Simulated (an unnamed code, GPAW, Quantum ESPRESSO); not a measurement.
# Monolayer T-TiI2: surface electronic structure, part 2 of 7

Aim: the bands that angle-resolved photoemission would see on monolayer T-TiI2, and the vacuum level. Spin–orbit coupling is left out of the bands unless a step names it.

unnamed code, Quantum ESPRESSO 7.5 and GPAW 26.7.0; DFT, LDA, plane-wave PAW, default files, scalar-relativistic (the session's first sound run).

So far, work function, upper face (eV): step 3 (relaxing the atoms) 3.72.

## (4) Layer-resolved bands, DOS and potential

The main run: bands along the zone's path, the projected DOS and the planar potential.

Contents of input.yaml:

```yaml
crystal:
  lattice:
    - [3.8604399047, -3.0e-10, 0.0]
    - [-1.9302199521, 3.3432390274, 0.0]
    - [0.0, 0.0, 18.5265057851]
  atoms:
    - { symbol: I, position: [0.3333333333, 0.6666666667, 0.5897230529] }
    - { symbol: Ti, position: [0.0, 0.0, 0.5] }
    - { symbol: I, position: [0.6666666667, 0.3333333333, 0.4102769471] }
kpoints:
  mp_grid: { grid: [12, 12, 1] }
scf:
  occupations: { method: fermi_dirac, width: 0.05 }
  n_extra_bands: 8
hamiltonian:
  xc: lda
  pseudopotentials: { kind: paw }
output:
  forces: true
  write_potential: true
  volumetric_format: []
  efg: { contact_densities: true }
  dos:
    projected: true
    de: 0.05
    e_range: [-30, 12]
    method: { smearing: { sigma: 0.15, scheme: gaussian } }
  eigenstates:
    kpoints:
      - [0.33333333, 0.33333333, 0.0]
      - [0.31666667, 0.31666667, 0.0]
      - [0.3, 0.3, 0.0]
      - [0.28333333, 0.28333333, 0.0]
      - [0.26666667, 0.26666667, 0.0]
      - [0.25, 0.25, 0.0]
      # [... 40 more points ...]
      - [0.36666667, 0.26666667, 0.0]
      - [0.35, 0.3, 0.0]
    e_range: [-8.0, 4.0]
    unfold:
      supercell_matrix: [[1, 0, 0], [0, 1, 0], [0, 0, 1]]
      layers:
        axis: 3
        edges: [0.194371, 0.432708, 0.467614, 0.532386, 0.567292, 0.805629]
```

Launch:

```console
$ dft run input.yaml --threads 4 --pin off --max-ram 12288MiB --backend cpu --events-out ev --progress --plain --runs-dir out
```

Numbers of over 12 decimals in the logs are rounded to 6 here.

The log of the run:

```text
[...]
Crystal: 3 atoms, lattice volume = 239.110 Å³
Basis set: ecut = 420 eV, 4693 PW (Γ)
Bands: 31, of which v1, the nominal top of the filled ones, is band 23 counted from 1 (22 counted from 0)
Symmetry: 12 space group operations
[...]
k-points: 19 of 144
[...]
SCF iter   1: F=—  HF=-17163.901182 eV  |F-HF|=—  |Δ(HF+E_count)|=         —  Δρ=3.23e-3  dr2=6.00e-2  ethr=1.77e-3  ⟨swp⟩=10.9  Hψ=3553  notcnv=0
[...]
SCF iter   7: F=-17163.887756 eV  HF=-17163.887756 eV  |F-HF|=3.13e-8  |Δ(HF+E_count)|=   2.83e-7  Δρ=5.17e-6  dr2=8.04e-8  ethr=2.17e-10  ⟨swp⟩=16.6  Hψ=4772  notcnv=0
SCF 1 converged in 7 iterations: F = -17163.887756 eV  dr2 = 8.04e-8
[...]
SCF converged after 7 iterations
Free energy (F): -17163.887756 eV
[...]
Internal energy: -17163.863151 eV  (E = F + TS)
E sigma→0 (E₀):  -17163.875454 eV
Entropy (-TS):   -0.024605 eV (-8.202 meV/atom)
Fermi energy:    1.342051 eV
[...]
--- Forces (eV/Å), atoms counted from 1 ---
  atom   1  I      0.00000000     0.00000000     0.09356701
  atom   2  Ti    -0.00000000    -0.00000000     0.00000000
  atom   3  I     -0.00000000    -0.00000000    -0.09356701
  max |Σ_I F_I| component: 2.31e-18 eV/Å
[...]
atom   1  I  V_zz =    -2.549650   η = 0.0000   by run symmetry: allowed
            electrostatic potential = -8879.788183 V   contact ρ = 1597651.944204 e/Å³
  atom   2  Ti V_zz =    -2.175011   η = 0.0000   by run symmetry: allowed
            electrostatic potential = -2518.239682 V   contact ρ = 56411.730510 e/Å³
  atom   3  I  V_zz =    -2.549650   η = 0.0000   by run symmetry: allowed
            electrostatic potential = -8879.788183 V   contact ρ = 1597651.944204 e/Å³
--- Band table (eV; the first three rows and the last of 19) ---
  k-point 0: bands = [... 19 lower, -2.3341, -0.8790, -0.8790, 1.1425, 1.1425, 1.2615, 2.9541, 2.9541, ... 4 higher]
  k-point 1: bands = [... 19 lower, -2.0676, -1.3537, -1.0304, 1.1313, 1.2712, 1.3837, 2.6997, 2.9105, ... 4 higher]
  k-point 2: bands = [... 19 lower, -2.3129, -1.9858, -1.3622, 0.9989, 1.5227, 1.6213, 2.4339, 2.8473, ... 4 higher]
  k-point 18: bands = [... 19 lower, -3.4529, -2.8296, -2.8296, 1.6349, 1.7836, 1.7836, 2.7960, 2.7960, ... 4 higher]
```

It took 5.7 s on 4 threads of Intel Xeon Platinum 8488C (Sapphire Rapids), shared host; peak memory 0.7 GiB; 20 s of CPU time.

Numbers from this step:

```yaml
free_energy: -17163.8878 eV
energy_at_zero_smearing: -17163.8755 eV
share_of_occupied_states_in_no_projected_shell: 0.0128 of the occupied states in the window
dos_at_the_fermi_level: 3.056 states/eV/cell
```

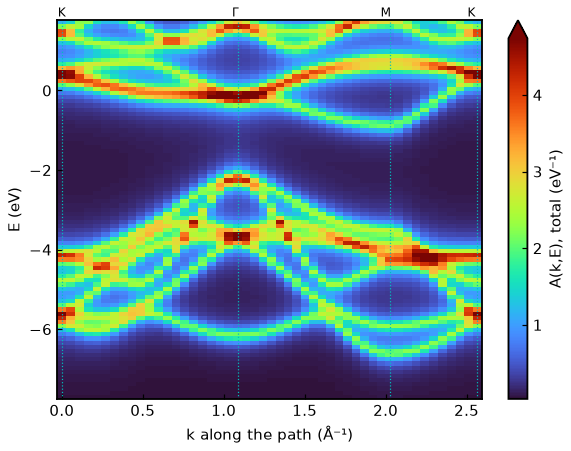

A(k,E), total over k along the path and E. Zero: Fermi level.

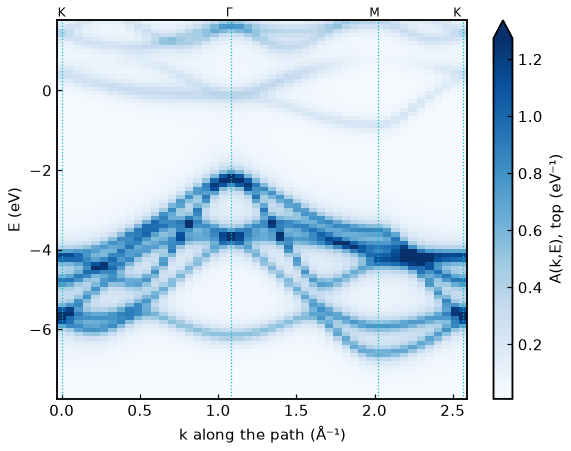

A(k,E), top over k along the path and E. Zero: Fermi level.

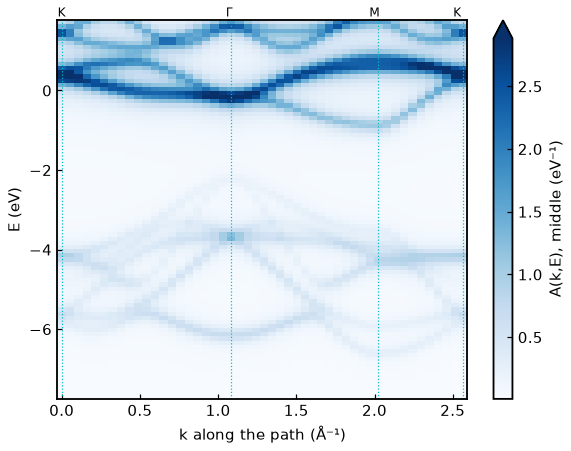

A(k,E), middle over k along the path and E. Zero: Fermi level.

Peaks of A(k,E) at the labelled points: for each region the eleven nearest the zero at most, each over 6 % of that point's highest, and the highest may be left out; weight and spread sum the levels within three half widths or 0.3 eV, so near peaks share levels. Peaks of the spectral function, the first 40 of 51 rows:

```csv
point,weight on,E (eV),A (1/eV),weight near the peak,rms spread of levels (eV)
K,total,-5.62,5.075,3,0.101
K,total,-4.8,2.547,1,0
K,total,-4.18,4.425,2,0
K,total,0.42,5.495,3,0.07
K,total,1.46,4.378,2,0
K,top,-5.62,1.531,0.915,0.102
K,top,-4.8,0.929,0.381,0
K,top,-4.18,1.217,0.544,0
K,top,0.42,0.301,0.153,0.063
K,top,1.46,0.434,0.2,0
K,middle,-5.6,0.715,0.391,0.091
K,middle,-4.18,0.987,0.457,0
K,middle,0.42,4.015,2.185,0.069
K,middle,1.46,2.776,1.266,0
Γ,total,-6.16,2.159,1,0
Γ,total,-3.68,6.348,3,0.016
Γ,total,-2.22,4.36,2,0
Γ,total,-0.18,5.73,3,0.056
Γ,total,1.62,4.393,2,0
Γ,top,-6.16,0.536,0.248,0
Γ,top,-3.68,1.617,0.765,0.017
Γ,top,-2.22,1.59,0.739,0
Γ,top,-0.12,0.393,0.199,0.058
Γ,top,1.62,0.78,0.349,0
Γ,middle,-6.16,0.688,0.32,0
Γ,middle,-3.68,1.421,0.668,0.013
Γ,middle,-0.18,3.599,1.851,0.052
Γ,middle,1.62,2.431,1.131,0
M,total,-5.92,2.277,1,0
M,total,-4.24,3.953,3,0.174
M,total,-3.92,3.167,4,0.307
M,total,-3.54,2.612,2,0.193
M,total,-0.88,2.198,1,0
M,total,0.62,2.913,2,0.115
M,total,0.8,2.932,2,0.115
M,total,1.74,2.896,2,0.123
M,top,-6.6,0.684,0.303,0
M,top,-5.92,0.764,0.339,0
M,top,-4.22,1.116,0.842,0.173
M,top,-3.92,0.918,1.176,0.312
```

The DOS has structure finer than the step of the table below, so its rows give means over 1 eV, whole bins alone (the curve runs from -17.0 to 3.48 eV). Peaks (eV: height): total -14.2: 7.38, -5.7: 5.36, -3.8: 5.91, 0.6: 6.06; I 5p -5.7: 4.52, -3.8: 4.81, 1.5: 1.07; Ti 3d -3.8: 0.993, 0.6: 5.58, 1.3: 3.35; Ti 4s -14.9: 0.215, -5.7: 0.330, 0.7: 0.112, 3.1: 0.423; Ti 4p* 1.3: 0.320.

* holds the states left over by the projection beside any projected weight of its own. Table of DOS by E, zero at the Fermi level; means over each step; values in states/eV/cell:

```csv
E (eV),total,I 5p,Ti 3d,Ti 4s,Ti 4p*,I 5s
-16,2.7e-4,0,0,6.7e-5,0,2.0e-4
-15,1.00,0.0106,0.00462,0.142,0.00227,0.844
-14,3.00,0.0207,0.0875,0.0521,0.00738,2.82
-13,0,0,0,0,0,0
-12,0,0,0,0,0,0
-11,0,0,0,0,0,0
-10,0,0,0,0,0,0
-9,0,0,0,0,0,0
-8,0,0,0,0,0,0
-7,0.153,0.113,0.0126,0.0250,8.9e-4,0.00132
-6,2.98,2.42,0.181,0.266,0.0375,0.0717
-5,2.27,1.94,0.260,0.0267,0.0362,0.0106
-4,5.04,4.19,0.734,0.0276,0.0568,0.0309
-3,1.45,1.32,0.0992,0.00504,0.0207,0.00515
-2,0.115,0.109,0.00424,9.2e-5,0.00115,7.3e-5
-1,0.640,0.0454,0.545,0.00483,0.0423,0.00209
0,3.35,0.272,2.94,0.0116,0.128,0.00306
1,4.10,0.521,3.35,0.0380,0.167,0.0296
2,1.91,0.415,1.32,0.0248,0.107,0.0407
```

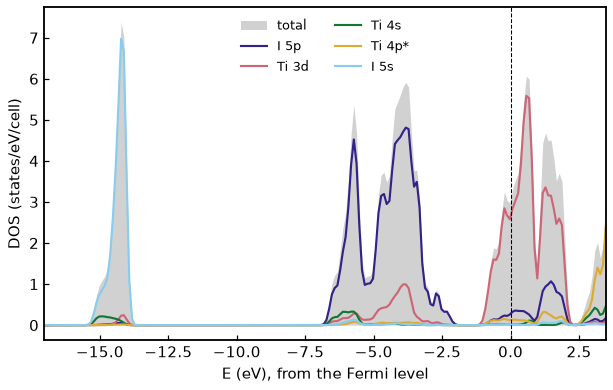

DOS against E.

Sums over each group's atoms; a table of it gives point samples, which can step over narrow peaks. DOS of the group against E, zero at the Fermi level; values in states/eV:

```csv
E (eV),layer 2: Ti 3d,layer 1: I 5p,layer 3: I 5p,layer 2: Ti 4s,layer 1: I 5s,layer 3: I 5s
-16,0,0,0,0,0,0
-14,0.110,0.00730,0.00730,0.0215,1.47,1.47
-12,0,0,0,0,0,0
-10,0,0,0,0,0,0
-8,0,0,0,0,0,0
-6,0.172,1.20,1.20,0.314,0.0406,0.0406
-4,0.929,2.31,2.31,0.0196,0.0167,0.0167
-2,4.1e-4,0.0151,0.0151,0,0,0
0,2.72,0.143,0.143,0.00772,8.9e-4,8.9e-4
2,1.17,0.171,0.171,0.0444,0.0232,0.0232
```

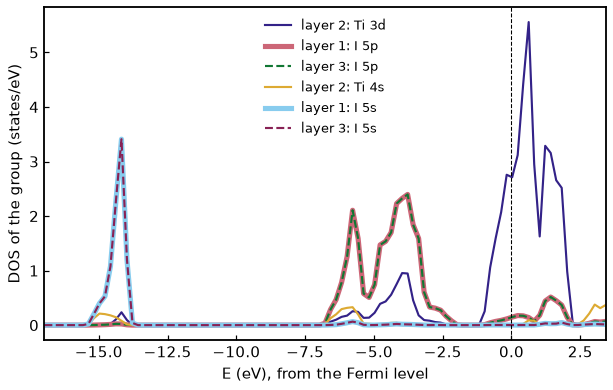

DOS of the group, plotted against E.

This run's widths, added to any smearing of the DOS itself: Gaussian 0.1 eV, Lorentzian 0.2 eV plus 0.05 an eV of depth. Intensity against binding energy, zero at the Fermi level; values in % of the maximum within 13 eV:

```csv
binding energy (eV),21.2 eV,100 eV,1486.7 eV,5414.7 eV,9251.7 eV
0,34.0,60.0,7.45,4.27,4.14
2,6.06,3.01,6.00,6.02,6.06
4,99.1,43.9,99.3,99.3,99.4
6,47.8,14.5,55.3,56.4,57.2
8,2.08,0.851,2.71,2.92,3.14
10,0.677,0.470,1.67,2.08,2.52
12,-,0.848,3.63,5.02,6.51
14,-,12.9,58.5,83.3,110
16,-,1.47,6.97,9.84,12.9
```

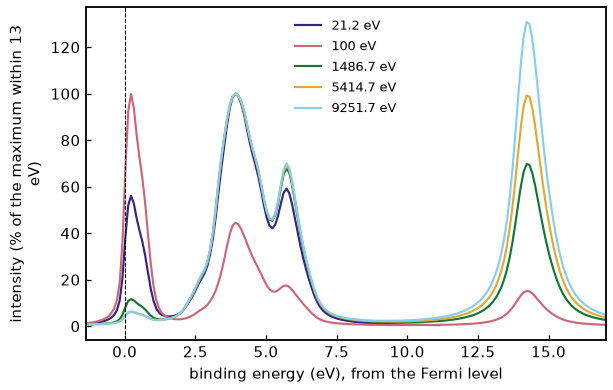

Intensity against binding energy.

Maxima picked by a test of local sharpness, so broad peaks and shoulders can be missing; peaks within 0.45 eV of a curve's cut are left out. Valence peaks, by row:

```csv
photon energy (eV),binding energy (eV),height (% of the maximum within 13 eV),main shell,its share (%)
21.2,5.7,59.19,I 5p,90.94
21.2,3.9,100,I 5p,82.29
21.2,0.2,56.14,Ti 3d,91.78
100,14.25,15.19,I 5s,78.95
100,5.7,17.58,Ti 3d,56.66
100,3.95,44.53,Ti 3d,76.48
100,0.2,100,Ti 3d,99.26
1487,14.25,70.05,I 5s,98.04
1487,5.75,67.93,I 5p,93.17
1487,3.9,100,I 5p,96.68
1487,0.25,11.65,Ti 3d,49.91
5415,14.25,99.73,I 5s,98.83
5415,5.75,69.23,I 5p,92.81
5415,3.9,100,I 5p,98.15
5415,0.25,6.313,I 5p,85.97
9252,14.25,131.4,I 5s,99.11
9252,5.75,70.12,I 5p,91.28
9252,3.95,100,I 5p,97.71
9252,0.25,6.093,I 5p,88.73
```

From the Fermi level. The planar mean, electrostatic potential by z:

```csv
z (Å),"planar mean, electrostatic potential (eV)"
0,3.72
1,3.72
2,3.72
3,3.72
4,3.72
5,3.70
6,3.17
7,-3.21
8,-4.75
9,-6.96
10,-5.20
11,-3.47
12,1.12
13,3.59
14,3.72
15,3.72
16,3.72
17,3.72
18,3.72
```

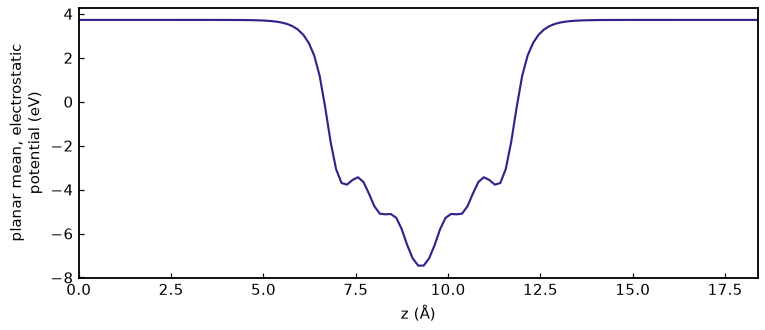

Planar mean, electrostatic potential, plotted against z.

The intensity, Ti L-alpha has structure finer than the step of the table below, so its rows give means over 1 eV, whole bins alone (the curve runs from -17.0 to 1.38 eV). Peaks (eV: height): -3.9: 36.4, -0.2: 99.1.

Shapes are the site's partial DOS without matrix elements, which overweights lines from ligand s bands. The intensity, Ti L-alpha by emission energy less the core level's binding energy, zero at the Fermi level; means over each step:

```csv
emission energy less the core level's binding energy (eV),"intensity, Ti L-alpha (% of the unpolarised maximum)"
-16,0.302
-15,1.21
-14,2.49
-13,0.662
-12,0.284
-11,0.236
-10,0.267
-9,0.368
-8,0.642
-7,2.22
-6,8.72
-5,15.9
-4,31.4
-3,9.88
-2,3.44
-1,32.3
0,57.6
```

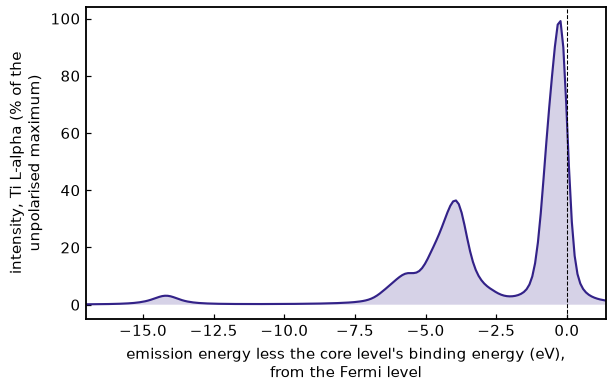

Intensity, Ti L-alpha against emission energy less the core level's binding energy.

Shapes are the site's partial DOS without matrix elements, which overweights lines from ligand s bands. Emission peaks, by row:

```csv
line,energy (eV),height (%)
Ti L-alpha,-3.95,36.54
Ti L-alpha,-0.25,100
```

The spectra weight each projected shell by its atomic cross section (Dirac–Hartree–Slater) and angular factor, for unpolarised light with the analyser at 60° from the beam. Broadening, on top of any smearing of the DOS itself: a Gaussian of 0.1 eV and a Lorentzian of 0.2 eV plus 0.05 times the binding energy (full widths), Fermi edge at 77 K. Each atom is damped by exp[−depth/(λ cos θ)], θ = 0° from the normal, λ from the universal curve. Curves are cut 10 eV under the photon energy, above any shell that the free atom's threshold puts out of reach, or at the lower edge of the window: 11.2 eV at 21.2 eV, 17.1 eV at 100 eV, 17.1 eV at 1486.7 eV, 17.1 eV at 5414.7 eV and 17.1 eV at 9251.7 eV. A star in tables and legends marks shells that hold the states left over by the projection (1.3 % of the filled ones), a stand-in for orbitals that the files don't project on. Dipole terms alone, which is rough above 3 keV; no background, satellites or final-state effects.

How the area divides among the shells (%):

```csv
shell,21.2 eV,100 eV,1486.7 eV,5414.7 eV,9251.7 eV
I 5s,0.0,10.5,31.0,39.7,46.6
I 5p,73.8,13.3,65.5,59.3,52.5
Ti 3d,26.0,75.3,2.3,0.2,0.1
```

Regions along c: top from 10.5 to 14.9 Å, middle from 8.7 to 9.9 Å.

States with weight above 0.08 nearest the zero at K of the zone, within the window kept, -6.6 to 1.8 eV (levels that the program groups as degenerate share a row):

```csv
E (eV),"weight, total","weight, top","weight, middle"
-5.81,1.00,0.32,0.09
-5.60,2.00,0.60,0.30
-4.79,1.00,0.38,0.04
-4.17,2.00,0.54,0.46
0.29,1.00,0.04,0.69
0.44,2.00,0.12,1.49
1.45,2.00,0.20,1.27
```

States with weight above 0.08 nearest the zero at Γ of the zone, within the window kept, -6.6 to 1.8 eV (levels that the program groups as degenerate share a row):

```csv
E (eV),"weight, total","weight, top","weight, middle"
-6.16,1.00,0.25,0.32
-3.71,1.00,0.30,0.11
-3.68,2.00,0.46,0.56
-2.22,2.00,0.74,0.08
-0.20,2.00,0.08,1.39
-0.08,1.00,0.12,0.47
1.61,2.00,0.35,1.13
```

States with weight above 0.08 nearest the zero at M of the zone, within the window kept, -6.6 to 1.8 eV (levels that the program groups as degenerate share a row):

```csv
E (eV),"weight, total","weight, top","weight, middle"
-6.61,1.00,0.30,0.13
-5.92,1.00,0.34,0.10
-4.33,1.00,0.26,0.26
-4.19,1.00,0.30,0.19
-3.91,1.00,0.29,0.15
-3.53,1.00,0.33,0.09
-0.87,1.00,0.11,0.52
0.59,1.00,0.01,0.89
0.82,1.00,0.01,0.80
1.72,1.00,0.14,0.57
```

The largest force component on a free atom is 0.094 eV/Å. The relaxation held a dispersion term that this run leaves out, so the two needn't agree; the term doesn't enter the levels. At the Fermi level the DOS is 3.06 states/eV a cell, and on the broadened curves Ti 3d holds 87 % of the total there.

[end of part 2 of 7]

[Logs are printed without paths, hosts, clocks, repeated set-up lines and the standing remarks that a program may print on its own settings, such as how far it seeks lower states.]

[Hosts, paths, dates, database ids (printed as entryN), source tags and the programs' standing remarks are cut or masked in the printed files.]

[Maps of the electrostatic potential energy from the unnamed code leave out the sawtooth potential of an applied field or a dipole correction, so their vacuum need not be flat; work functions include it.]
